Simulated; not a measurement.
# LaOsN3 (P2_1/m): the equilibrium volume

Aim: the volume at which the pressure of LaOsN3 (P2_1/m) vanishes.

Method: DFT PBEsol, scalar-relativistic, plane waves, PAW.

## 1. The structure to begin with

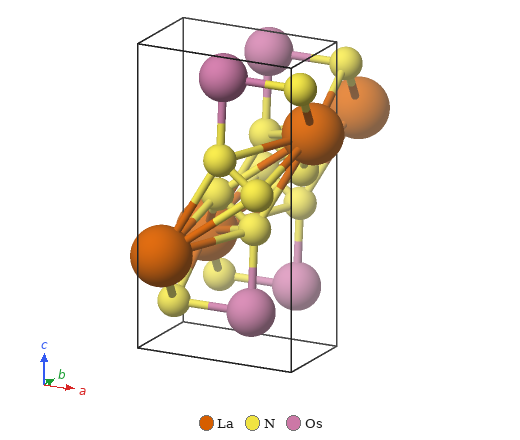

The starting structure, seen slightly off an axis (lanthanum orange, nitrogen yellow, osmium pink). 1×2×1 cells are drawn.

Coordinates:

```cif
data_structure
_symmetry_space_group_name_H-M 'P 1'
_symmetry_Int_Tables_number 1
_cell_length_a 3.8497
_cell_length_b 4.7826
_cell_length_c 7.4331
_cell_angle_alpha 90.000
_cell_angle_beta 97.115
_cell_angle_gamma 90.000
_cell_volume 135.80
loop_
_atom_site_label
_atom_site_type_symbol
_atom_site_fract_x
_atom_site_fract_y
_atom_site_fract_z
_atom_site_occupancy
La1 La 0.08053 0.25000 0.28721 1
La2 La 0.91947 0.75000 0.71279 1
N1 N 0.46137 0.25000 0.63160 1
N2 N 0.53863 0.75000 0.36839 1
N3 N 0.01457 0.75000 0.09279 1
N4 N 0.70267 0.25000 0.53475 1
N5 N 0.29733 0.75000 0.46525 1
N6 N 0.98543 0.25000 0.90721 1
Os1 Os 0.51632 0.75000 0.09403 1
Os2 Os 0.48368 0.25000 0.90597 1
```

Starting moments: Os 2.00 μB.

## 2. The first run (PBEsol, 6×4×4 mesh)

input.yaml

```yaml
crystal:
  lattice:
    - [3.849731, 0.0, 0.0]
    - [0.0, 4.78255595, 0.0]
    - [-0.92069579, 0.0, 7.37589955]
  atoms:
    - { symbol: La, position: [0.080526, 0.25, 0.287207] }
    - { symbol: La, position: [0.919474, 0.75, 0.712793] }
    - { symbol: "N", position: [0.461375, 0.25, 0.631605] }
    - { symbol: "N", position: [0.538625, 0.75, 0.368395] }
    - { symbol: "N", position: [0.014569, 0.75, 0.092785] }
    - { symbol: "N", position: [0.702673, 0.25, 0.534752] }
    - { symbol: "N", position: [0.297327, 0.75, 0.465248] }
    - { symbol: "N", position: [0.985431, 0.25, 0.907215] }
    - { symbol: Os, position: [0.516321, 0.75, 0.094029], spin: 2.0 }
    - { symbol: Os, position: [0.483679, 0.25, 0.905971], spin: 2.0 }
basis:
  ecutwfc: 420
kpoints:
  mp_grid: { grid: [6, 4, 4] }
hamiltonian:
  xc: pbesol
scf:
  occupations: { method: gaussian, width: 0.1 }
  lower_state_search: "off"
output:
  forces: true
  stress: true
  eigenvalues: true
  populations: true
magnetization:
  spin_polarized: true
```

Launch:

```console
dft run input.yaml --threads 8 --pin off --max-ram 14336MiB --backend cpu --events-out ev --progress --plain --runs-dir out
```

The log of the run, shortened:

```text
Warning: RAYON_NUM_THREADS=8 ignored (pool sized by the plan → 8); use --threads N
La: projections on atomic orbitals take those of the free atom [Kr 4d10] 4f0 5s2 5p6 5d1 6s2, of charge +0.00 (hamiltonian.pseudopotentials.projection_atoms); the dataset's partial waves leave at most 1.9e-5 of an orbital's norm unspanned inside its sphere
[...]
Pseudopotentials: kind: paw
Pseudopotential: La, paw, valence charge 11, recommended cutoff 420 eV (normal), La.paw
Pseudopotential: N, paw, valence charge 5, recommended cutoff 420 eV (normal), N.paw
Pseudopotential: Os, paw, valence charge 16, recommended cutoff 420 eV (normal), Os.paw
Functional definition: PBEsol
[...]
Crystal: 10 atoms, lattice volume = 135.802 Å³
Basis set: ecut = 420 eV, 2657 PW (Γ), exchange–correlation on 54×64×100 points (8 copies of the dense FFT grid, shifted against one another)
Bands: 54, of which v1, the nominal top of the filled ones, is band 42 counted from 1 (41 counted from 0)
Symmetry: 4 space group operations
Space group: P21/m (ITA 11), of the structure as read, at distance tolerance 5.1e-5 Å
Magnetic group: BNS 11.50 (UNI 57), of the structure as read, at distance tolerance 5.1e-5 Å
k-points: 42 of 96
[...]
Starting moments: Σ|m| = 4 μB on 2 of 10 sites
[...]
SCF iter   1: F=—  HF=-37106.588520 eV  |F-HF|=—  |Δ(HF+E_count)|=         —  Δρ=1.16e-1 (↑1.16e-1 ↓7.60e-2)  dr2=8.56e1  dr2_m=2.53e0  M=0.967 μB ∫|m|=1.244 μB  β_m=0.30  ethr=3.10e-3  ⟨swp⟩=4.4  Hψ=15028  notcnv=0
[...]
WARN: the starting moments were not kept: the SCF closed with an absolute magnetisation of 1.0e-5 μB, where they sum to 4 μB in size (2 sites). That is at most 0.1 of that sum. Measured as dr2_m measures the in/out step, that magnetisation stands 1.3e-11 eV from none, at or under the [...]
SCF converged after 16 iterations
Magnetization: 0.0000 μB (42.0000 up, 42.0000 down)
Absolute magnetization: 0.0000 μB (∫|ρ↑−ρ↓|, with the PAW one-centre terms)
Spin contamination: 0.0000 ħ² per cell (⟨S²⟩ above its minimum at these occupations)
[...]
Free energy (F): -37100.206896 eV
[...]
E sigma→0 (E₀):  -37100.196383 eV
Entropy (-TS):   -0.021027 eV (-2.103 meV/atom)
Fermi energy:    14.141324 eV
[...]
--- Forces (eV/Å), atoms counted from 1 ---
  atom   1  La     0.02627173     0.00000000     0.06912039
  atom   2  La    -0.02627173     0.00000000    -0.06912039
  atom   3  N      0.46943201     0.00000000    -0.05786401
  atom   4  N     -0.46943201    -0.00000000     0.05786401
  atom   5  N     -0.01621602     0.00000000     0.00508156
  atom   6  N     -0.48898984     0.00000000     0.31715872
  atom   7  N      0.48898984    -0.00000000    -0.31715872
  atom   8  N      0.01621602    -0.00000000    -0.00508156
[...]
--- Stress (GPa, compression-positive) ---
      -10.839533       0.000000       0.868815
        0.000000      -6.997106      -0.000000
        0.868815      -0.000000      -9.165546
  P = ⅓ Tr σ = -9.0007 GPa (-90.007 kbar)
--- Band table (eV; the first three rows and the last of 84) ---
[...]
--- Löwdin populations: 10 sites ---
  site symbol       q [e]    m [muB]
     0     La     10.5724    -0.0000
     1     La     10.5724    -0.0000
     2      N      5.1841     0.0000
     3      N      5.1841     0.0000
     4      N      5.5919     0.0000
     5      N      5.2088     0.0000
     6      N      5.2088     0.0000
     7      N      5.5919     0.0000
     8     Os     15.2234     0.0000
     9     Os     15.2234     0.0000
  spilling = 0.005225 (of n_electrons = 84.000000)
```

Wall time 13 s (8 threads of Arm Neoverse V1, shared host); peak memory 0.97 GiB.

Result: volume 13.580 Å³/atom, pressure -9.00 GPa, a metal on this mesh, no moment left.

## 3. Relaxing cell and atoms (PBEsol, 6×4×4 mesh)

Changes to input.yaml since step 2:

```diff
@@ -14,4 +14,4 @@
     - { symbol: "N", position: [0.985431, 0.25, 0.907215] }
-    - { symbol: Os, position: [0.516321, 0.75, 0.094029], spin: 2.0 }
-    - { symbol: Os, position: [0.483679, 0.25, 0.905971], spin: 2.0 }
+    - { symbol: Os, position: [0.516321, 0.75, 0.094029] }
+    - { symbol: Os, position: [0.483679, 0.25, 0.905971] }
 basis:
@@ -24,3 +24,2 @@
   occupations: { method: gaussian, width: 0.1 }
-  lower_state_search: "off"
 output:
@@ -29,4 +28,6 @@
   eigenvalues: true
-  populations: true
-magnetization:
-  spin_polarized: true
+relax:
+  adjacent_minimum: "off"
+  f_tol: 0.05
+  max_steps: 80
+  cell: { stress_tol: 0.5 }
```

Launch:

```console
dft run input.yaml --threads 8 --pin off --max-ram 14336MiB --backend cpu --events-out ev --progress --plain --runs-dir out
```

The log of the run:

```text
Warning: RAYON_NUM_THREADS=8 ignored (pool sized by the plan → 8); use --threads N
Engine: dft, aarch64-unknown-linux-gnu
[... 5 set-up lines as earlier in the session ...]
  exchange = pbesol_x
  correlation = pbesol_c
Crystal: 10 atoms, lattice volume = 135.802 Å³
Basis set: ecut = 420 eV, 2657 PW (Γ), exchange–correlation on 54×64×100 points (8 copies of the dense FFT grid, shifted against one another)
Bands: 52, of which v1, the nominal top of the filled ones, is band 42 counted from 1 (41 counted from 0)
[... 2 set-up lines as earlier in the session ...]
k-points: 42 of 96
Non-local potential: La, projectors of the file, l = 0: 3, l = 1: 2, l = 2: 2, l = 3: 3
Non-local potential: N, projectors of the file, l = 0: 2, l = 1: 2, l = 2: 1
Non-local potential: Os, projectors of the file, l = 0: 3, l = 1: 2, l = 2: 2, l = 3: 1
PAW form: soft (Blöchl's): semilocal exchange-correlation on the pseudo side does not see the compensation charge
PAW frozen core: La, regenerated for the run's functional, and the local potential with it (the file was generated under x = pbe(κ = 0.804, μ = 0.2195149727645171), c = pbe(β = 0.06672455060314922))
PAW frozen core: N, regenerated for the run's functional, and the local potential with it (the file was generated under x = pbe(κ = 0.804, μ = 0.2195149727645171), c = pbe(β = 0.06672455060314922))
PAW frozen core: Os, regenerated for the run's functional, and the local potential with it (the file was generated under x = pbe(κ = 0.804, μ = 0.2195149727645171), c = pbe(β = 0.06672455060314922))
PAW one-centre angular grid: La, 590 points (default); XC on 64 Gauss nodes
PAW one-centre angular grid: N, 110 points (default); XC on 64 Gauss nodes
PAW one-centre angular grid: Os, 590 points (default); XC on 64 Gauss nodes
Initial density: superposition of atomic densities (neutral atoms: chi_scale 0, normalization atom), corrected by the library's trained network
Initial wavefunctions: pseudopotential atomic-orbital guess
Functional: x = pbesol(κ = 0.804, μ = 0.12345679012345678), c = pbesol(β = 0.046)
SCF iter   1: F=—  HF=-37100.318007 eV  |F-HF|=—  |Δ(HF+E_count)|=         —  Δρ=1.88e-2  dr2=5.34e-1  ethr=1.77e-3  ⟨swp⟩=5.6  Hψ=8520  notcnv=0  defer=1
preconditioner: auto → Kerker (q_TF=auto, 2.518 Å⁻¹)  [metal: Δε(μ)=0.046 eV  Ē_g=10.413 eV  σ=0.100 eV  W_gap=0.25  n_scr=36 (ndim 8)  ℏωp=25.5 eV  f_vac=0.000  D(μ)=4.40/eV (n_scr^D=34)]
SCF iter   2: F=—  HF=-37100.225959 eV  |F-HF|=—  |Δ(HF+E_count)|=   9.20e-2  Δρ=7.23e-3  dr2=8.70e-2  ethr=6.35e-4  ⟨swp⟩=3.0  Hψ=3482  notcnv=0  defer=64
SCF iter   3: F=—  HF=-37100.208200 eV  |F-HF|=—  |Δ(HF+E_count)|=   1.78e-2  Δρ=1.68e-3  dr2=5.20e-3  ethr=1.04e-4  ⟨swp⟩=2.1  Hψ=3223  notcnv=0  defer=64
SCF iter   4: F=—  HF=-37100.207117 eV  |F-HF|=—  |Δ(HF+E_count)|=   1.08e-3  Δρ=3.78e-4  dr2=5.87e-4  ethr=6.19e-6  ⟨swp⟩=2.0  Hψ=3743  notcnv=0  defer=64
SCF iter   5: F=—  HF=-37100.207049 eV  |F-HF|=—  |Δ(HF+E_count)|=   6.79e-5  Δρ=1.31e-4  dr2=4.56e-5  ethr=6.99e-7  ⟨swp⟩=1.9  Hψ=2503  notcnv=0  defer=64
SCF iter   6: F=—  HF=-37100.206897 eV  |F-HF|=—  |Δ(HF+E_count)|=   1.52e-4  Δρ=4.58e-5  dr2=5.29e-6  ethr=5.42e-8  ⟨swp⟩=2.2  Hψ=3425  notcnv=0  defer=174
SCF iter   7: F=—  HF=-37100.206896 eV  |F-HF|=—  |Δ(HF+E_count)|=   5.64e-7  Δρ=1.44e-5  dr2=3.80e-7  ethr=6.30e-9  ⟨swp⟩=2.0  Hψ=3395  notcnv=0  defer=174
SCF iter   8: F=-37100.206896 eV  HF=-37100.206896 eV  |F-HF|=6.10e-9  |Δ(HF+E_count)|=   3.87e-8  Δρ=3.64e-6  dr2=1.73e-8  ethr=1.19e-10  ⟨swp⟩=15.0  Hψ=11431  notcnv=0
SCF 1 converged in 8 iterations: F = -37100.206896 eV  dr2 = 1.73e-8
relax step   1: F+E_penalty+E_count = -37100.20689635 eV  Δ(F+E_penalty+E_count) = +0.000e0 eV  max|allowed force component| = 4.890e-1 eV/Å  Δτ_max = 0.0000 Å  P = -9.001 GPa  Ω = 135.802 Å³  (8 SCF iters, dr2 threshold 1.00e-7 eV, accepted)
[... from here on, the SCF cycles and remarks between the steps are left out ...]
relax step   2: F+E_penalty+E_count = -37100.13334730 eV  Δ(F+E_penalty+E_count) = +7.355e-2 eV  max|allowed force component| = 6.667e-1 eV/Å  Δτ_max = 0.0522 Å  P = +11.005 GPa  Ω = 121.532 Å³  energy of the carried Pulay correction = +4.124e-2 eV  (7 SCF iters, dr2 threshold 1.00e-6 eV, rejected (line search))
relax step   3: F+E_penalty+E_count = -37100.40810744 eV  Δ(F+E_penalty+E_count) = -2.012e-1 eV  max|allowed force component| = 1.866e-1 eV/Å  Δτ_max = 0.0385 Å  P = -1.733 GPa  Ω = 129.656 Å³  energy of the carried Pulay correction = +1.721e-2 eV  (8 SCF iters, accepted)
relax step   4: F+E_penalty+E_count = -37100.35276778 eV  Δ(F+E_penalty+E_count) = +5.534e-2 eV  max|allowed force component| = 5.043e-1 eV/Å  Δτ_max = 0.0930 Å  P = +2.298 GPa  Ω = 128.362 Å³  energy of the carried Pulay correction = +2.094e-2 eV  (7 SCF iters, dr2 threshold 1.00e-6 eV, rejected (line search))
relax step   5: F+E_penalty+E_count = -37100.42471232 eV  Δ(F+E_penalty+E_count) = -1.660e-2 eV  max|allowed force component| = 1.510e-1 eV/Å  Δτ_max = 0.0465 Å  P = +0.063 GPa  Ω = 128.705 Å³  energy of the carried Pulay correction = +1.995e-2 eV  (8 SCF iters, accepted)
relax step   6: F+E_penalty+E_count = -37100.42456223 eV  Δ(F+E_penalty+E_count) = +1.501e-4 eV  max|allowed force component| = 1.411e-1 eV/Å  Δτ_max = 0.0291 Å  P = +0.184 GPa  Ω = 128.735 Å³  energy of the carried Pulay correction = +1.986e-2 eV  (6 SCF iters, dr2 threshold 1.00e-6 eV, rejected (line search))
relax step   7: F+E_penalty+E_count = -37100.42800539 eV  Δ(F+E_penalty+E_count) = -3.293e-3 eV  max|allowed force component| = 5.513e-2 eV/Å  Δτ_max = 0.0146 Å  P = +0.050 GPa  Ω = 128.742 Å³  energy of the carried Pulay correction = +1.984e-2 eV  (8 SCF iters, accepted)
relax step   8: F+E_penalty+E_count = -37100.42837913 eV  Δ(F+E_penalty+E_count) = -3.737e-4 eV  max|allowed force component| = 6.623e-3 eV/Å  Δτ_max = 0.0060 Å  P = -0.010 GPa  Ω = 128.730 Å³  energy of the carried Pulay correction = +1.988e-2 eV  (6 SCF iters, dr2 threshold 1.90e-7 eV, accepted)
relax step   9: F+E_penalty+E_count = -37100.41271261 eV  Δ(F+E_penalty+E_count) = +1.567e-2 eV  max|allowed force component| = 7.445e-3 eV/Å  Δτ_max = 0.0000 Å  P = -0.195 GPa  Ω = 128.730 Å³  stress off target by 2.45e-1 GPa  SCF on the basis re-selected at this cell (its energy is not comparable with the rows above)  (6 SCF iters)
basis re-selected at this cell: Δ(F+E_penalty+E_count) = +1.567e-2 eV, ΔP = -0.185 GPa vs the last step (what re-selecting the basis moved, of the pressure what is left beyond the Pulay correction that the steps carried, after the strain that the cell walked since its last selection, with what the two solves' SCF thresholds leave and, on support functions, any second-order correction that the steps lacked; it is no measure of the basis error at this ecutwfc). This SCF's stress stands 2.45e-1 GPa from its target on what of the cell is left free (relax.cell.stress_tol is 5.00e-1 GPa) and its largest allowed force component is 7.44e-3 eV/Å (relax.f_tol is 5.00e-2 eV/Å): within both
SCF converged after 6 iterations
Free energy (F): -37100.412713 eV
Harris-Foulkes:  -37100.412713 eV  (|F-HF|=2.18e-11)
Internal energy: -37100.392322 eV  (E = F + TS)
E sigma→0 (E₀):  -37100.402517 eV
Entropy (-TS):   -0.020391 eV (-2.039 meV/atom)
Fermi energy:    15.058458 eV
--- Per-component energies (eV) ---
  E_band       = -321.741963
  E_kinetic    = 2282.967225
  E_local      = -4650.172891  (includes V_loc(G=0)·N_el)
  E_nonlocal   = 479.452465
  E_hartree    = 1774.553424
  E_xc         = -1159.700660
  E_vxc        = -1312.013811  (∫ρ·V_xc dr)
  E_paw        = -29153.743726  (= ΣΔE_a)
  E_vpaw       = -671.082277  (= ΣTr[D̂ρ^β])
  E_aug_tail   = 0.000382  (compensation charges beyond the density's cutoff)
  E_ewald      = -6674.752020
  E_core_change = 1.003478  (= ΣΔE_core)
  E_smearing   = -0.020391  (= −TS)
  E_closure    = 0.000000  (closes the sum)
  Σ components = -37100.412713   (vs F -37100.412713, Δ=0.00e0)
--- Forces (eV/Å), atoms counted from 1 ---
  atom   1  La     0.00319791    -0.00000000    -0.00106220
  atom   2  La    -0.00319791     0.00000000     0.00106220
  atom   3  N     -0.00303503     0.00000000     0.00351789
  atom   4  N      0.00303503    -0.00000000    -0.00351789
  atom   5  N     -0.00156195     0.00000000     0.00030213
  atom   6  N      0.00342586     0.00000000    -0.00744487
  atom   7  N     -0.00342586    -0.00000000     0.00744487
  atom   8  N      0.00156195    -0.00000000    -0.00030213
  atom   9  Os     0.00124514     0.00000000    -0.00286215
  atom  10  Os    -0.00124514    -0.00000000     0.00286215
  max |Σ_I F_I| component: 4.34e-19 eV/Å
--- Stress (GPa, compression-positive) ---
       -0.225014       0.000000       0.041158
        0.000000      -0.201410      -0.000000
        0.041158      -0.000000      -0.159747
  P = ⅓ Tr σ = -0.1954 GPa (-1.954 kbar)
--- Band table (eV; the first three rows and the last of 42) ---
  k-point 0: bands = ["-71.6790", "-71.6436", "-31.4180", "-31.3601", "-31.1308", "-31.1107", "-31.0362", "-30.6802", "-17.0378", "-16.9541", "-6.9340", "-6.2493", "-2.2764", "-1.1642", "-0.8584", "-0.7812", "-0.5595", "-0.5288", "-0.3644", "0.1912", "3.8097", "4.5000", "7.3326", "7.6799", "7.7446", "7.9570", "9.0838", "9.6889", "10.1062", "10.1424", "11.1634", "11.4819", "11.4842", "11.8201", "11.9677", "12.4056", "12.4098", "12.8225", "12.9135", "12.9993", "13.6300", "13.7860", "13.9005", "14.4500", "15.8160", "16.0377", "16.8437", "17.3031", "17.4202", "17.7057", "17.8534", "17.8886"]
[... 3 lines left out ...]
--- Relaxed structure (8 steps of the walk, 5 accepted, 1 SCFs on fresh bases) ---
  F+E_penalty+E_count = -37100.41271261 eV   max|allowed force component| = 7.445e-3 eV/Å   (the final SCF, on the basis selected at the relaxed cell)
  cell:  # Å, volume = 128.7301 Å³
    - [3.8007709366519435, -2.7491741857919545e-18, -0.01238117983870919]
    - [-3.415324177155681e-18, 4.673797263025247, -1.859410668935484e-17]
    - [-0.9327083214205371, -2.8019282988476456e-17, 7.249711917573909]
  atoms:
    - { symbol: La, position: [0.08470270821953059, 0.25, 0.29347103404439434] }
    - { symbol: La, position: [0.9152972917804693, 0.7500000000000002, 0.7065289659556057] }
    - { symbol: N, position: [0.45516875985186134, 0.25, 0.6338339389273489] }
    - { symbol: N, position: [0.5448312401481386, 0.7500000000000002, 0.36616606107265115] }
    - { symbol: N, position: [0.016978139479580885, 0.7500000000000002, 0.09058369884152576] }
    - { symbol: N, position: [0.7005550410883489, 0.25, 0.5372156958472317] }
    - { symbol: N, position: [0.299444958911651, 0.7500000000000002, 0.46278430415276833] }
    - { symbol: N, position: [0.9830218605204191, 0.25, 0.9094163011584743] }
    - { symbol: Os, position: [0.5189294347243695, 0.7500000000000002, 0.09147849367189707] }
    - { symbol: Os, position: [0.4810705652756306, 0.25, 0.9085215063281029] }
```

Run time: 32 s. Hardware: 8 threads of Arm Neoverse V1, shared host; peak memory 0.84 GiB.

The steps of the relaxation:

| step | energy from step 1 (meV/atom) | largest force component (eV/Å) | pressure (GPa) | volume (Å³/atom) |
| --- | --- | --- | --- | --- |
| 1 | 0.0 | 0.489 | -9.00 | 13.580 |
| 2 | 7.4 | 0.667 | 11.00 | 12.153 |
| 3 | -20.1 | 0.187 | -1.73 | 12.966 |
| 4 | -14.6 | 0.504 | 2.30 | 12.836 |
| 5 | -21.8 | 0.151 | 0.06 | 12.871 |
| 6 | -21.8 | 0.141 | 0.18 | 12.874 |
| 7 | -22.1 | 0.055 | 0.05 | 12.874 |
| 8 | -22.1 | 0.007 | -0.01 | 12.873 |
| 9 | -20.6 | 0.007 | -0.20 | 12.873 |

Step 1 is the start. Steps 2, 4, 6 were tried and not accepted. Step 9 repeats the geometry before it on a plane-wave basis chosen anew for the final cell, which shifts the energy by +1.6 meV/atom. The run keeps the 4 symmetry operations that it found, so it can't reach a distortion that breaks them.

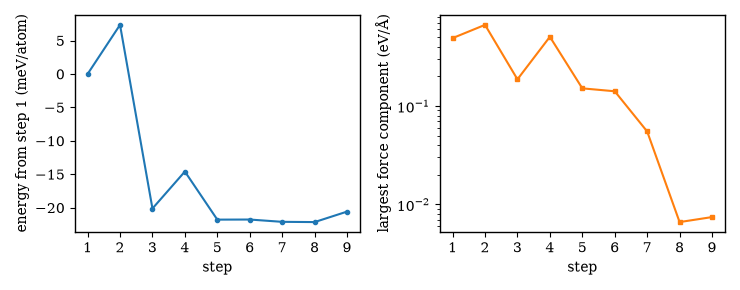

Energy (left) and largest force (right) by step.

Read off: volume 12.873 Å³/atom, pressure -0.20 GPa, no gap.

[end of part 1 of 2]
